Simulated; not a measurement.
**EuAl2Ga2: parallel and opposed starts**

A self-consistent run ends on one state, which hangs on the start. Several orders of EuAl2Ga2 are therefore started and their energies compared.

Calculated with an electronic-structure code; PBEsol with U = 6 eV on Eu f; plane-wave spin-polarised DFT, collinear, default PAW files, self-consistent single point.

## (1) The structure

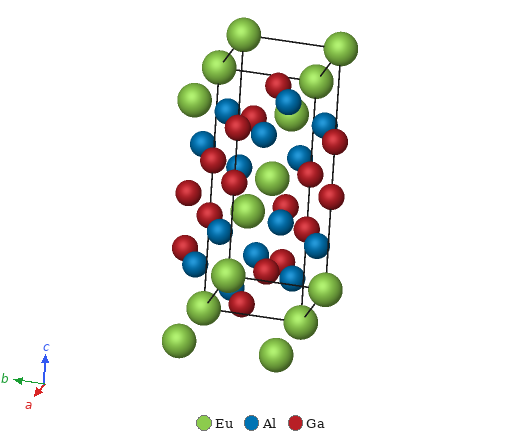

The cell as given, from a free direction (europium green, aluminium blue, gallium red). 2×1×1 cells are drawn. This picture shows the conventional cell, with its axes. Some periodic images of atoms are drawn too.

Coordinates:

```cif
data_structure
_symmetry_space_group_name_H-M 'I4/mmm'
_symmetry_Int_Tables_number 139
_cell_length_a 4.2723
_cell_length_b 4.2723
_cell_length_c 10.9612
_cell_angle_alpha 90.000
_cell_angle_beta 90.000
_cell_angle_gamma 90.000
_cell_volume 200.07
loop_
_atom_site_label
_atom_site_type_symbol
_atom_site_symmetry_multiplicity
_atom_site_Wyckoff_symbol
_atom_site_fract_x
_atom_site_fract_y
_atom_site_fract_z
_atom_site_occupancy
Eu1 Eu 2 a 0.00000 0.00000 0.00000 1
Al1 Al 4 d 0.00000 0.50000 0.25000 1
Ga1 Ga 4 e 0.50000 0.50000 0.11412 1
```

## (2) Order 1, typed as ferro +

The first start has every moment pointing the same way.

Contents of input.yaml:

```yaml
crystal:
  lattice:
    - [-2.1361520742, 2.1361520742, 5.4806055178]
    - [2.1361520742, -2.1361520742, 5.4806055178]
    - [2.1361520742, 2.1361520742, -5.4806055178]
  atoms:
    - { symbol: Eu, position: [0.0, 0.0, 0.0], spin: 7.0 }
    - { symbol: Al, position: [0.75, 0.25, 0.5] }
    - { symbol: Al, position: [0.25, 0.75, 0.5] }
    - { symbol: Ga, position: [0.61412168, 0.61412168, 0.0] }
    - { symbol: Ga, position: [0.38587832, 0.38587832, 0.0] }
magnetization:
  spin_polarized: true
kpoints:
  mp_grid: { grid: [14, 14, 14] }
hamiltonian:
  xc: pbesol
  hubbard:
    sites: [{ species: Eu, l: f, u_eff: 6.0 }]
    projectors: ortho-atomic
scf:
  occupations: { method: fermi_dirac, width: 0.1 }
  lower_state_search: "off"
checkpoint:
  write: ground.run
  compress: false
  write_wavefunctions: false
  write_every: 100000
```

Started as:

```bash
> dft run input.yaml --threads 4 --pin off --max-ram 8192MiB --backend cpu --events-out ev --progress --plain --runs-dir out
```

Numbers of over 12 decimals in the logs are rounded to 6 here.

Output:

```text
basis.fft_grid_basis auto: the FFT boxes are laid along the combinations [[1, 0, 1], [0, 1, 1], [0, 0, 1]] of the cell's own vectors, 4.272, 4.272 and 6.258 Å long. The dense box has 30×30×45 points. Along the cell's own vectors, as sized, it would have 45×45×45, 2.25 times as many. Of the 16 symmetry operations that the crystal satisfies within crystal.symmetry.tolerance (time reversal apart; of a slab, those that k [...]
Engine: dft, x86_64-unknown-linux-gnu
Pseudopotentials: kind: paw
Pseudopotential: Eu, paw, valence charge 17, recommended cutoff 420 eV (normal), Eu.paw
Pseudopotential: Al, paw, valence charge 3, recommended cutoff 420 eV (normal), Al.paw
Pseudopotential: Ga, paw, valence charge 13, recommended cutoff 420 eV (normal), Ga.paw
Functional definition: PBEsol
  exchange = pbesol_x
  correlation = pbesol_c
Crystal: 5 atoms, lattice volume = 100.035 Å³
Basis set: ecut = 420 eV, 1971 PW (Γ), FFT grids on a1+a3, a2+a3, a3
Bands: 34, of which v1, the nominal top of the filled ones, is band 25 counted from 1 (24 counted from 0)
Symmetry: 16 space group operations
Space group: I4/mmm (ITA 139), of the structure as read, at distance tolerance 4.6e-5 Å
Magnetic group: BNS 139.531 (UNI 1191), of the structure as read, at distance tolerance 4.6e-5 Å
k-points: 244 of 2744
Non-local potential: Eu, projectors of the file, l = 0: 3, l = 1: 2, l = 2: 2, l = 3: 3
Non-local potential: Al, projectors of the file, l = 0: 2, l = 1: 2, l = 2: 1
Non-local potential: Ga, projectors of the file, l = 0: 2, l = 1: 2, l = 2: 3, l = 3: 1
PAW form: soft (Blöchl's): semilocal exchange-correlation on the pseudo side does not see the compensation charge
PAW frozen core: Eu, regenerated for the run's functional, and the local potential with it (the file was generated under x = pbe(κ = 0.804, μ = 0.219515), c = pbe(β = 0.066725))
PAW frozen core: Al, regenerated for the run's functional, and the local potential with it (the file was generated under x = pbe(κ = 0.804, μ = 0.219515), c = pbe(β = 0.066725))
PAW frozen core: Ga, regenerated for the run's functional, and the local potential with it (the file was generated under x = pbe(κ = 0.804, μ = 0.219515), c = pbe(β = 0.066725))
PAW one-centre angular grid: Eu, 590 points (default); XC on 64 Gauss nodes
PAW one-centre angular grid: Al, 110 points (default); XC on 64 Gauss nodes
PAW one-centre angular grid: Ga, 590 points (default); XC on 64 Gauss nodes
Initial density: superposition of atomic densities (chi_scale 0.1, normalization cell)
Starting moments: Σ|m| = 7 μB on 1 of 5 sites
Initial wavefunctions: pseudopotential atomic-orbital guess
Functional: x = pbesol(κ = 0.804, μ = 0.123457), c = pbesol(β = 0.046)
SCF iter   1: F=—  HF=-17200.150586 eV  |F-HF|=—  |Δ(HF+E_count)|=         —  Δρ=2.04e-1 (↑2.04e-1 ↓1.55e-1)  dr2=3.13e0  dr2_m=2.94e1  M=7.399 μB ∫|m|=7.576 μB  β_m=1.00  ethr=3.10e-3  ⟨swp⟩=6.4  Hψ=75020  notcnv=0
preconditioner: auto → Kerker (q_TF=auto, 2.422 Å⁻¹)  [metal: Δε(μ)=0.002 eV  Ē_g=13.449 eV  σ=0.100 eV  W_gap=0.00  n_scr=32 (ndim 8)  ℏωp=25.5 eV  f_vac=0.000  D(μ)=1.73/eV (n_scr^D=10)]
spin=Collinear: Kerker preconditioning applied to the charge; magnetization (m = ρ↑ − ρ↓) channel mixes plain (no charge-response kernel on spin).
SCF iter   2: F=—  HF=-17193.087173 eV  |F-HF|=—  |Δ(HF+E_count)|=    7.06e0  Δρ=3.57e-2 (↑3.57e-2 ↓1.76e-2)  dr2=8.56e-1  dr2_m=5.14e-1  M=7.175 μB ∫|m|=7.379 μB  β_m=1.00  ethr=3.10e-3  ⟨swp⟩=3.1  Hψ=43819  notcnv=0  defer=1197
SCF iter   3: F=—  HF=-17195.890672 eV  |F-HF|=—  |Δ(HF+E_count)|=    2.80e0  Δρ=8.57e-3 (↑8.57e-3 ↓6.47e-3)  dr2=1.91e-1  dr2_m=6.34e-3  M=7.101 μB ∫|m|=7.282 μB  β_m=1.00  ethr=1.75e-3  ⟨swp⟩=3.5  Hψ=36529  notcnv=0  defer=1171
SCF iter   4: F=—  HF=-17198.628014 eV  |F-HF|=—  |Δ(HF+E_count)|=    2.74e0  Δρ=6.53e-3 (↑6.53e-3 ↓2.56e-3)  dr2=2.16e-2  dr2_m=1.42e-2  M=7.073 μB ∫|m|=7.240 μB  β_m=0.30  ethr=3.90e-4  ⟨swp⟩=3.1  Hψ=33455  notcnv=0  defer=1130
SCF iter   5: F=—  HF=-17200.469748 eV  |F-HF|=—  |Δ(HF+E_count)|=    1.84e0  Δρ=4.33e-3 (↑1.21e-3 ↓4.33e-3)  dr2=1.14e-2  dr2_m=5.96e-3  M=7.082 μB ∫|m|=7.244 μB  β_m=1.00  ethr=4.40e-5  ⟨swp⟩=2.6  Hψ=38468  notcnv=0  defer=1049
SCF iter   6: F=—  HF=-17201.206308 eV  |F-HF|=—  |Δ(HF+E_count)|=   7.37e-1  Δρ=1.90e-3 (↑9.95e-4 ↓1.90e-3)  dr2=3.40e-3  dr2_m=9.13e-4  M=7.076 μB ∫|m|=7.233 μB  β_m=1.00  ethr=2.32e-5  ⟨swp⟩=2.4  Hψ=30149  notcnv=0  defer=1044
SCF iter   7: F=—  HF=-17201.552086 eV  |F-HF|=—  |Δ(HF+E_count)|=   3.46e-1  Δρ=1.97e-3 (↑1.97e-3 ↓7.29e-4)  dr2=1.75e-3  dr2_m=1.64e-3  M=7.069 μB ∫|m|=7.226 μB  β_m=0.30  ethr=6.94e-6  ⟨swp⟩=2.3  Hψ=31298  notcnv=0  defer=1023
SCF iter   8: F=—  HF=-17201.675821 eV  |F-HF|=—  |Δ(HF+E_count)|=   1.24e-1  Δρ=9.89e-4 (↑5.56e-4 ↓9.89e-4)  dr2=3.23e-4  dr2_m=4.73e-4  M=7.074 μB ∫|m|=7.230 μB  β_m=1.00  ethr=3.58e-6  ⟨swp⟩=2.1  Hψ=29997  notcnv=0  defer=998
SCF iter   9: F=—  HF=-17201.739878 eV  |F-HF|=—  |Δ(HF+E_count)|=   6.41e-2  Δρ=7.56e-4 (↑7.56e-4 ↓2.98e-4)  dr2=2.03e-4  dr2_m=2.48e-4  M=7.073 μB ∫|m|=7.229 μB  β_m=0.30  ethr=6.59e-7  ⟨swp⟩=2.8  Hψ=31015  notcnv=0  defer=992
SCF iter  10: F=—  HF=-17201.768246 eV  |F-HF|=—  |Δ(HF+E_count)|=   2.84e-2  Δρ=5.93e-4 (↑5.93e-4 ↓3.30e-4)  dr2=5.98e-5  dr2_m=1.91e-4  M=7.073 μB ∫|m|=7.230 μB  β_m=0.30  ethr=4.14e-7  ⟨swp⟩=2.1  Hψ=27883  notcnv=0  defer=977
SCF iter  11: F=—  HF=-17201.782528 eV  |F-HF|=—  |Δ(HF+E_count)|=   1.43e-2  Δρ=3.68e-4 (↑3.68e-4 ↓3.46e-4)  dr2=4.61e-7  dr2_m=1.17e-4  M=7.074 μB ∫|m|=7.230 μB  β_m=0.30  ethr=1.22e-7  ⟨swp⟩=2.5  Hψ=29279  notcnv=0  defer=975
Mixer restart at iter 11: flushing history
spin-set hold released at iteration 11 (settled: charge residual and site-moment steps within their bounds): the magnetisation degrees of freedom join the quasi-Newton model from the next iteration; the mixer history was flushed
SCF iter  12: F=—  HF=-17201.789635 eV  |F-HF|=—  |Δ(HF+E_count)|=   7.11e-3  Δρ=3.35e-4 (↑2.76e-4 ↓3.35e-4)  dr2=6.55e-6  dr2_m=8.48e-5  M=7.074 μB ∫|m|=7.230 μB  β_m=0.65  ethr=2.04e-10  ⟨swp⟩=14.3  Hψ=104974  notcnv=0
SCF iter  13: F=—  HF=-17201.796912 eV  |F-HF|=—  |Δ(HF+E_count)|=   7.28e-3  Δρ=4.16e-4 (↑4.16e-4 ↓1.04e-4)  dr2=7.97e-5  dr2_m=6.15e-5  M=7.073 μB ∫|m|=7.229 μB  β_m=0.56  ethr=9.41e-10  ⟨swp⟩=4.0  Hψ=52480  notcnv=0  defer=1
SCF iter  14: F=—  HF=-17201.796874 eV  |F-HF|=—  |Δ(HF+E_count)|=   3.73e-5  Δρ=9.85e-5 (↑9.85e-5 ↓9.05e-5)  dr2=6.71e-8  dr2_m=8.18e-6  M=7.074 μB ∫|m|=7.230 μB  β_m=0.76  ethr=2.04e-10  ⟨swp⟩=2.1  Hψ=67462  notcnv=0
SCF iter  15: F=—  HF=-17201.796882 eV  |F-HF|=—  |Δ(HF+E_count)|=   7.31e-6  Δρ=4.98e-5 (↑4.98e-5 ↓1.74e-5)  dr2=9.03e-7  dr2_m=1.02e-6  M=7.074 μB ∫|m|=7.230 μB  β_m=0.88  ethr=1.37e-10  ⟨swp⟩=3.7  Hψ=47747  notcnv=0
SCF iter  16: F=-17201.796882 eV  HF=-17201.796882 eV  |F-HF|=1.64e-9  |Δ(HF+E_count)|=   4.18e-8  Δρ=1.27e-6 (↑1.27e-6 ↓9.68e-7)  dr2=2.67e-9  dr2_m=7.53e-10  M=7.074 μB ∫|m|=7.230 μB  ethr=1.37e-10  ⟨swp⟩=1.7  Hψ=47359  notcnv=0
SCF 1 converged in 16 iterations: F = -17201.796882 eV  dr2 = 2.67e-9
  greatest PAW one-centre occupation: 1.000 electrons in one spin orbital (limit 2), on the Eu atom at site 0 (counted from 0), in its partial waves of l = 0
SCF converged after 16 iterations
Magnetization: 7.0740 μB (28.0370 up, 20.9630 down)
Absolute magnetization: 7.2301 μB (∫|ρ↑−ρ↓|, with the PAW one-centre terms)
Spin contamination: 0.0679 ħ² per cell (⟨S²⟩ above its minimum at these occupations)
Per-site moments (μB) at R_I (Å): [(6.925223, 1.348760), (-0.012492, 1.074199), (-0.012492, 1.074199), (-0.00913064, 1.032002), (-0.00913064, 1.032002)]
Free energy (F): -17201.796882 eV
Harris-Foulkes:  -17201.796882 eV  (|F-HF|=1.64e-9)
Internal energy: -17201.744437 eV  (E = F + TS)
E sigma→0 (E₀):  -17201.770659 eV
Entropy (-TS):   -0.052445 eV (-10.489 meV/atom)
Fermi energy:    10.176113 eV
--- Per-component energies (eV) ---
  E_band       = -60.423441
  E_kinetic    = 630.471402
  E_local      = -6238.964853  (includes V_loc(G=0)·N_el)
  E_nonlocal   = 1348.404097
  E_hartree    = 2823.029356
  E_xc         = -393.608739
  E_vxc        = -379.268281  (∫ρ·V_xc dr)
  E_hubbard    = 0.238118  (on-site DFT+U / exact-exchange correction)
  E_vhub       = -20.336858  (the Hubbard potential's part of the band-sum identity)
  E_paw        = -11092.493362  (= ΣΔE_a)
  E_vpaw       = -1046.789012  (= ΣTr[D̂ρ^β])
  E_aug_tail   = -0.000229  (compensation charges beyond the density's cutoff)
  E_ewald      = -4281.171291
  E_core_change = 2.351065  (= ΣΔE_core)
  E_smearing   = -0.052445  (= −TS)
  E_closure    = 0.000000  (closes the sum)
  Σ components = -17201.796882   (vs F -17201.796882, Δ=0.00e0)
Occupation matrices written to <dir>
```

Run time: 38 s. Hardware: 4 threads of Intel Xeon Platinum 8223CL at 3.00GHz (Skylake/Cascade Lake), shared host; peak memory 1.6 GiB; 2.4 min of CPU time.

Reading the cycles: dr2 is the Hartree energy of the density residual (eV), the measure of convergence; HF is the Harris–Foulkes estimate of the energy, which meets the free energy F at convergence.

Site moment by atom:

```csv
atom,site moment (μB)
Eu1,6.93
Al2,-0.01
Al3,-0.01
Ga4,-0.01
Ga5,-0.01
```

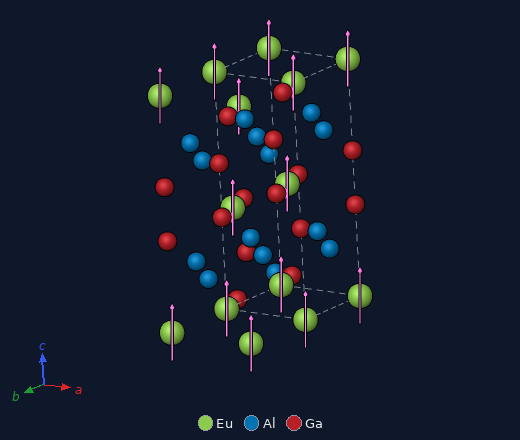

Site moment as arrows, the longest 6.93 μB. Up and down stand for the sign. Arrows give size and sign along the axis of quantisation, drawn up and down the page. 1×2×1 conventional cells are drawn. Some periodic images of atoms are drawn too.

The run ends ferromagnetic, with moments up to 6.93 μB.

## (3) Order 2, typed as antiferro q=(0,0,1/2) +−

Wavevectors q are in fractions of the reciprocal vectors of the first cell as typed.

Opposed moments come next; the k mesh has the same density, so that energies compare.

The cell is doubled to 10 atoms to hold this order.

input.yaml, the sections that differ from step 2:

```yaml
crystal:
  lattice:
    - [-2.1361520742, 2.1361520742, 5.4806055178]
    - [2.1361520742, -2.1361520742, 5.4806055178]
    - [4.2723041484, 4.2723041484, -10.9612110356]
  atoms:
    - { symbol: Eu, position: [0.0, 0.0, 0.0], spin: 7.0 }
    - { symbol: Eu, position: [0.0, 0.0, 0.5], spin: -7.0 }
    - { symbol: Al, position: [0.75, 0.25, 0.25] }
    - { symbol: Al, position: [0.75, 0.25, 0.75] }
    - { symbol: Al, position: [0.25, 0.75, 0.25] }
    - { symbol: Al, position: [0.25, 0.75, 0.75] }
    - { symbol: Ga, position: [0.61412168, 0.61412168, 0.0] }
    - { symbol: Ga, position: [0.61412168, 0.61412168, 0.5] }
    - { symbol: Ga, position: [0.38587832, 0.38587832, 0.0] }
    - { symbol: Ga, position: [0.38587832, 0.38587832, 0.5] }
kpoints:
  mp_grid: { grid: [14, 14, 7] }
output:
  write_density: true
  write_potential: true
  elf: true
  volumetric_format: npy
# magnetization, hamiltonian, scf, checkpoint: as in step 2
```

Output:

```text
[...]
Crystal: 10 atoms, lattice volume = 200.070 Å³
Basis set: ecut = 420 eV, 3937 PW (Γ)
Bands: 68, of which v1, the nominal top of the filled ones, is band 49 counted from 1 (48 counted from 0)
Symmetry: 8 space group operations
[...]
k-points: 228 of 1372
[...]
Starting moments: Σ|m| = 14 μB on 2 of 10 sites
Starting magnetic order: antiferromagnet; a translation exchanges its spin sublattices: spin-degenerate at every k-point
[...]
SCF iter   1: F=—  HF=-34400.372661 eV  |F-HF|=—  |Δ(HF+E_count)|=         —  Δρ=1.82e-1 (↑1.82e-1 ↓1.82e-1)  dr2=6.27e0  dr2_m=5.89e1  M=0.000 μB ∫|m|=15.016 μB  β_m=1.00  ethr=3.10e-3  ⟨swp⟩=6.1  Hψ=70970  notcnv=0  defer=55
[...]
SCF iter  10: F=—  HF=-34403.530081 eV  |F-HF|=—  |Δ(HF+E_count)|=   5.70e-2  Δρ=5.01e-4 (↑5.01e-4 ↓5.01e-4)  dr2=1.60e-4  dr2_m=4.11e-4  M=0.000 μB ∫|m|=14.353 μB  β_m=0.30  ethr=1.61e-7  ⟨swp⟩=3.0  Hψ=26363  notcnv=0  defer=1309
[...]
spin-set hold released at iteration 10 (site moments contracting): the magnetisation degrees of freedom join the quasi-Newton model from the next iteration; the mixer history was flushed
SCF iter  11: F=—  HF=-34403.558464 eV  |F-HF|=—  |Δ(HF+E_count)|=   2.84e-2  Δρ=3.39e-4 (↑3.39e-4 ↓3.39e-4)  dr2=1.70e-5  dr2_m=2.06e-4  M=0.000 μB ∫|m|=14.354 μB  β_m=0.65  ethr=1.61e-7  ⟨swp⟩=2.0  Hψ=25425  notcnv=0  defer=1309
[...]
SCF iter  15: F=-34403.587428 eV  HF=-34403.587428 eV  |F-HF|=1.16e-8  |Δ(HF+E_count)|=   6.44e-7  Δρ=1.40e-6 (↑1.40e-6 ↓1.40e-6)  dr2=1.78e-8  dr2_m=1.30e-9  M=0.000 μB ∫|m|=14.353 μB  ethr=1.02e-10  ⟨swp⟩=17.5  Hψ=102533  notcnv=0
SCF 1 converged in 15 iterations: F = -34403.587428 eV  dr2 = 1.78e-8
[...]
SCF converged after 15 iterations
Magnetization: 0.0000 μB (49.0000 up, 49.0000 down)
Absolute magnetization: 14.3565 μB (∫|ρ↑−ρ↓|, with the PAW one-centre terms)
[...]
Per-site moments (μB) at R_I (Å): [(6.921571, 1.348760), (-6.921571, 1.348760), (-4.623623723895491e-17, 1.074199), (-2.2097609617822352e-16, 1.074199), (1.5328710268515266e-17, 1.074199), (-3.741527121421623e-16, 1.074199), (-2.6859191799361903e-5, 1.032002), (2.6859191799388527e-5, 1.032002), (-2.6859191798775008e-5, 1.032002), (2.6859191798566617e-5, 1.032002)]
Free energy (F): -34403.587428 eV
[...]
Internal energy: -34403.482338 eV  (E = F + TS)
E sigma→0 (E₀):  -34403.534883 eV
Entropy (-TS):   -0.105090 eV (-10.509 meV/atom)
Fermi energy:    10.175676 eV
[...]
--- Band table (eV; the first three rows and the last of 456) ---
  k-point 0 ↑: bands = [... 45 lower, 8.1788, 8.2217, 9.6431, 9.9569, 10.5658, 10.6544, 10.6638, 10.8338, ... 15 higher]
  k-point 1 ↑: bands = [... 45 lower, 8.1782, 8.2270, 9.5133, 10.0754, 10.2168, 10.8320, 11.0628, 11.2383, ... 15 higher]
  k-point 2 ↑: bands = [... 45 lower, 8.1851, 8.2356, 8.9634, 9.1310, 10.9603, 11.3830, 11.5044, 11.7087, ... 15 higher]
  k-point 227 ↓: bands = [... 45 lower, 8.6670, 9.1891, 9.2761, 9.2843, 10.3834, 10.7802, 11.0719, 11.4282, ... 15 higher]
Occupation matrices written to <dir>
```

Elapsed: 81 s, on 4 threads; peak memory 4.5 GiB; 5.3 min of CPU time.

Site moment by atom:

```
atom  site moment (μB)
 Eu1              6.92
 Eu2             -6.92
 Al3              0.00
 Al4              0.00
 Al5              0.00
 Al6              0.00
 Ga7              0.00
 Ga8              0.00
 Ga9              0.00
Ga10              0.00
```

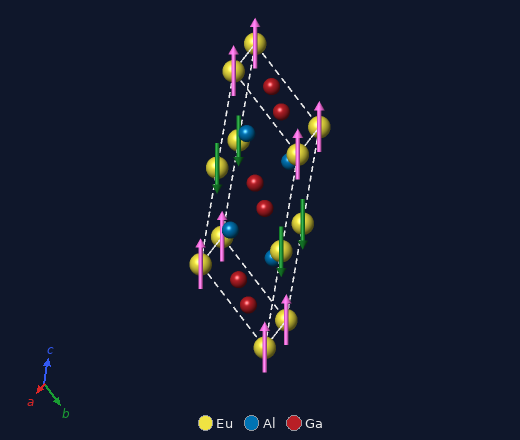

Site moment as arrows, the longest 6.92 μB. Up and down stand for the sign. Arrows give size and sign along the axis of quantisation, drawn up and down the page. The two directions have two colours. Some periodic images of atoms are drawn too.

The run ends antiferromagnetic, with moments up to 6.92 μB, 0.634 meV an atom above the first run in free energy.

(Continued in part 2 of 2.)

[Logs and program files are shortened in this print: banners, set-up blocks, solver, clock and traceback lines can be left out without a mark of their own.]

[Logs are printed without paths, hosts, clocks, repeated set-up lines and the standing remarks that a program may print on its own settings, such as how far it seeks lower states.]

[Hosts, paths, dates, database ids (printed as entryN), source tags and the programs' standing remarks are cut or masked in the printed files.]

[Where a cell is said to come from a database of computed structures, the database is the Materials Project.]
